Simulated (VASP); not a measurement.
# Electronic density of states of SnSe

SnSe in the orthorhombic space group Pnma; a = 11.719 Å, b = 4.132 Å and c = 4.671 Å. An r²SCAN calculation by VASP (3 × 8 × 7 k-points). The cell was relaxed with r²SCAN. Zero is the top of the valence band.

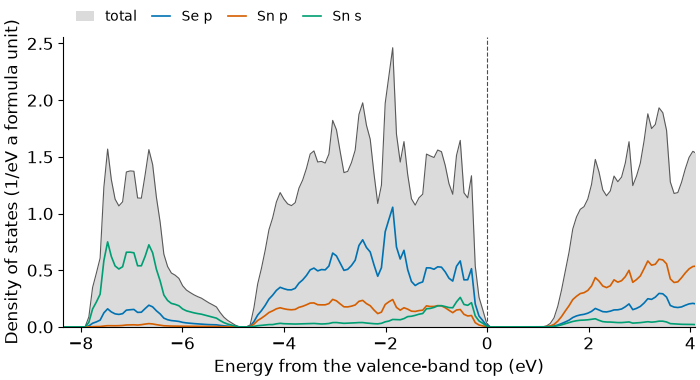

A gap of 1.08 eV parts the filled from the empty states on this mesh. A run along a band path gives 1.02 eV. From about −4.7 eV up to zero the filled states follow one another without a break and hold 6 electrons a formula unit; taken together they are mainly Se p (about 35 %). Below them, between −7.8 and −5.0 eV, lie states for 2 electrons: mainly Sn s (about 45 %). The run's other 12 electrons a formula unit lie deeper. Gaps from r²SCAN tend to be too small. The curves by orbital and the shares of the total count only what lies inside spheres round the atoms; the rest lies between them. No spin–orbit coupling is included, which for Sn changes the states noticeably. SnSe is reported in other crystal structures too.

The run (VASP, SCF and DOS, r2SCAN, SnSe, 8 atoms, k-mesh 3×8×7, cutoff 400 eV) took 5.6 min on 4 MPI ranks of Intel Xeon Platinum 8488C (Sapphire Rapids), shared host.
